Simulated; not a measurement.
**Energy of Ir along a strain of the cell**

System: Ir (Immm, 1 atom in the cell).
Method: DFT PBE, scalar-relativistic, plane waves, PAW, PAW set soft_1, no spin polarisation.

The 9 runs differ only in the geometry, by a strain of the cell at fixed fractional positions. Against run 5, the strain is εzz = η. The structure derives from an entry of the Crystallography Open Database.

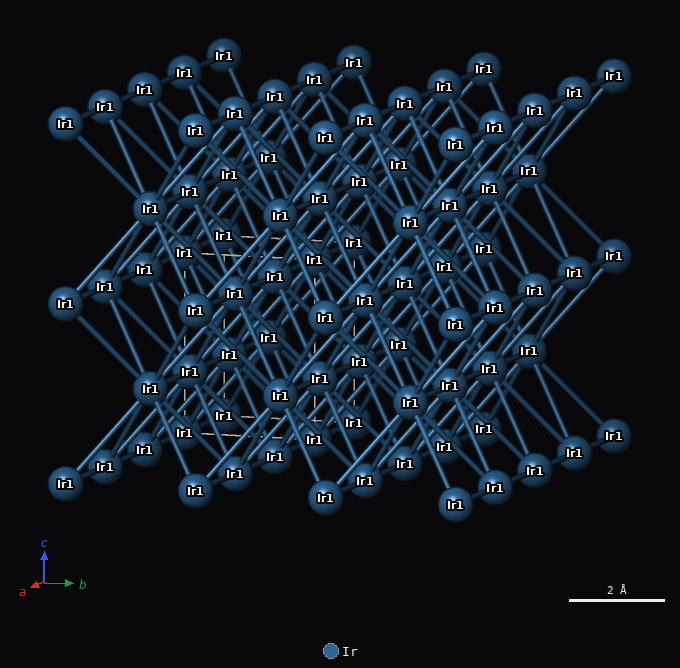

Figure 1. The structure of run 5 (ball-and-stick view of the cell 2 times as large as that of the calculation, set on its symmetry axes, repeated 4 × 3 × 2, seen slightly off an axis; atoms are numbered from 1 in the order of the input).

### Input of run 5
```yaml
crystal:
  lattice:
    - [-0.1354627122, 1.9351816027, 1.9351816027]
    - [1.9351816027, -0.1354627122, 1.9351816027]
    - [1.7997188905, 1.7997188905, 0.0]
  atoms:
    - { symbol: Ir, position: [0.0, 0.0, 0.0] }
basis:
  ecutwfc: 420
kpoints:
  mp_grid: { grid: [20, 20, 20] }
hamiltonian:
  xc: pbe
  pseudopotentials: { kind: paw, paw: { folder: soft_1 } }
scf:
  occupations: { method: gaussian, width: 0.15 }
output:
  forces: true
  stress: true
  eigenvalues: true
```

Command:
```bash
dft run input.yaml --threads 1 --pin off --max-ram 2048MiB --backend cpu --events-out ev --progress --plain --runs-dir out
```

Run 4 differs from it as follows:
```diff
-    - [-0.1354627122, 1.9351816027, 1.9351816027]
-    - [1.9351816027, -0.1354627122, 1.9351816027]
+    - [-0.1354627122, 1.9351816027, 1.8626122926]
+    - [1.9351816027, -0.1354627122, 1.8626122926]
```

### Results, with one run withheld

```csv
run,strain parameter η (%),"free energy per atom, from the lowest run given (meV)",pressure (GPa)
1,−15.0000,708.61,100.38
2,−11.2500,372.21,69.18
3,−7.5000,152.93,44.33
4,−3.7500,?,?
5,0.0000,0.00,9.51
6,3.7500,32.34,−2.18
7,7.5000,116.43,−11.00
8,11.2500,237.17,−17.54
9,15.0000,381.19,−22.31
```

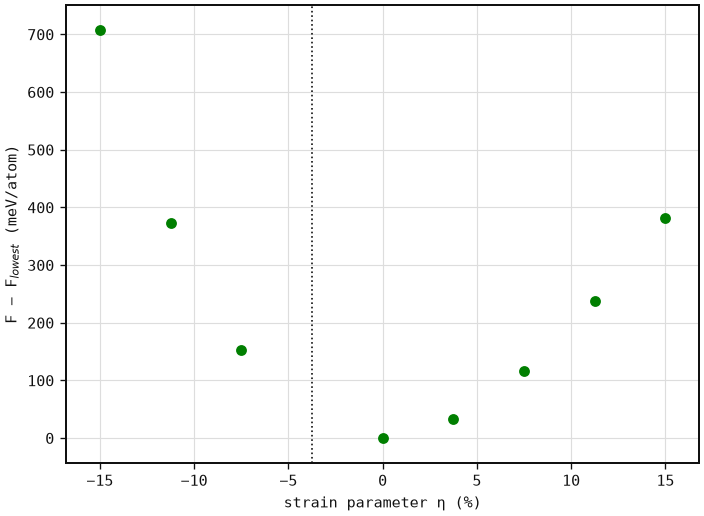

Figure 2. Free energy per atom of the runs given; the dotted line marks run 4.

Estimate the energy of run 4 from the others.

A cubic polynomial in the coordinate, fitted to the 8 runs given, misses them by at most 1.25 meV per atom. With x = η − 0.4688, it reads F = −0.40578 + 2.6222 x + 2.3531 x² − 0.05024 x³ (meV per atom). At run 4 it gives 34.19 meV per atom, and the run itself gives 34.73. The fit has its minimum at η = −0.0788 %. So low a polynomial doesn't follow these energies more closely.

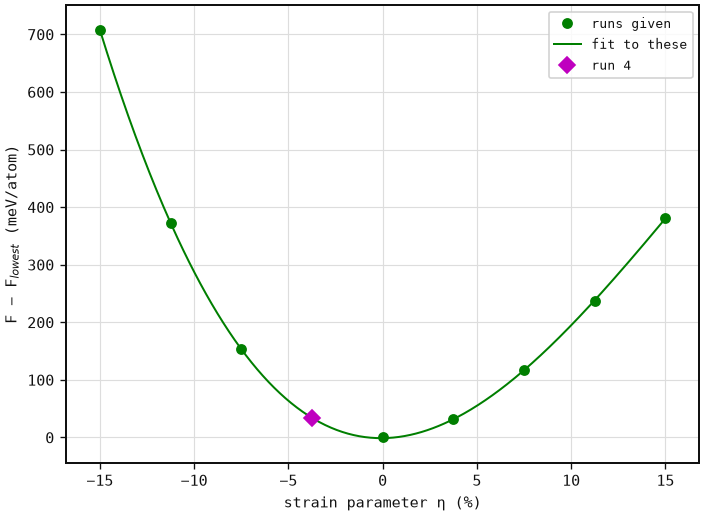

Figure 3. The fit and the withheld run.

### Output, shortened to warnings, some set-up lines, iterations and results (run 4)
```
Basis set: ecut = 420 eV, 287 PW (Γ), exchange–correlation on 36×36×36 points (8 copies of the dense FFT grid, shifted against one another)
Symmetry: 8 space group operations
k-points: 1166 of 8000
Initial density: superposition of atomic densities (chi_scale 0.1, normalization cell)
[...]
SCF iter   1: F=—  HF=-11936.640310 eV  |F-HF|=—  |Δ(HF+E_count)|=         —  Δρ=4.85e-2  dr2=2.11e-1  ethr=3.10e-3  ⟨swp⟩=5.0  Hψ=77461  notcnv=0
SCF iter   2: F=—  HF=-11936.587466 eV  |F-HF|=—  |Δ(HF+E_count)|=   5.28e-2  Δρ=2.57e-2  dr2=5.44e-2  ethr=1.24e-3  ⟨swp⟩=1.9  Hψ=27996  notcnv=0  defer=283
SCF iter   3: F=—  HF=-11936.572166 eV  |F-HF|=—  |Δ(HF+E_count)|=   1.53e-2  Δρ=1.88e-3  dr2=1.33e-4  ethr=3.20e-4  ⟨swp⟩=2.0  Hψ=23393  notcnv=0  defer=283
SCF iter   4: F=—  HF=-11936.572396 eV  |F-HF|=—  |Δ(HF+E_count)|=   2.29e-4  Δρ=3.87e-4  dr2=1.18e-5  ethr=7.81e-7  ⟨swp⟩=2.4  Hψ=24062  notcnv=0  defer=283
SCF iter   5: F=—  HF=-11936.572390 eV  |F-HF|=—  |Δ(HF+E_count)|=   5.91e-6  Δρ=3.48e-5  dr2=6.73e-8  ethr=5.88e-10  ⟨swp⟩=5.0  Hψ=80497  notcnv=0
SCF iter   6: F=-11936.572390 eV  HF=-11936.572390 eV  |F-HF|=2.00e-9  |Δ(HF+E_count)|=   3.22e-8  Δρ=7.38e-6  dr2=4.12e-9  ethr=3.96e-10  ⟨swp⟩=2.2  Hψ=49950  notcnv=0
SCF 1 converged in 6 iterations: F = -11936.572390 eV  dr2 = 4.12e-9
SCF converged after 6 iterations
Free energy (F): -11936.572390 eV
Harris-Foulkes:  -11936.572390 eV  (|F-HF|=2.00e-9)
Internal energy: -11936.559060 eV  (E = F + TS)
E sigma→0 (E₀):  -11936.565725 eV
Entropy (-TS):   -0.013329 eV (-13.329 meV/atom)
Fermi energy:    26.307344 eV
--- Per-component energies (eV) ---
  E_band       = -73.803627
  E_kinetic    = 542.187315
  E_local      = -1085.680576  (includes V_loc(G=0)·N_el)
  E_nonlocal   = 190.311179
  E_hartree    = 408.986205
  E_xc         = -231.048416
  E_vxc        = -257.785594  (∫ρ·V_xc dr)
  E_paw        = -9265.423040  (= ΣΔE_a)
  E_vpaw       = -280.806264  (= ΣTr[D̂ρ^β])
  E_aug_tail   = 0.000353  (compensation charges beyond the density's cutoff)
  E_ewald      = -2495.892081
  E_smearing   = -0.013329  (= −TS)
  E_closure    = 0.000000  (closes the sum)
  Σ components = -11936.572390   (vs F -11936.572390, Δ=0.00e0)
--- Forces (eV/Å), atoms counted from 1 ---
  atom   1  Ir     0.00000000     0.00000000     0.00000000
  max |Σ_I F_I| component: 0.00e0 eV/Å
--- Stress (GPa, compression-positive) ---
       26.274468      34.997620      -0.000000
       34.997620      26.274468       0.000000
       -0.000000       0.000000      21.738210
  P = ⅓ Tr σ = 24.7624 GPa (247.624 kbar)
```

Notes: Spin–orbit coupling is left out, which matters for Ir.

Run times: 9 timed runs behind this (PBE single point) took 3.7 to 4.5 s of wall time each (median 4.1 s), on one thread of AMD EPYC 9R45 (Zen 5). The hosts were shared, so the times are rough. The program was a development build.
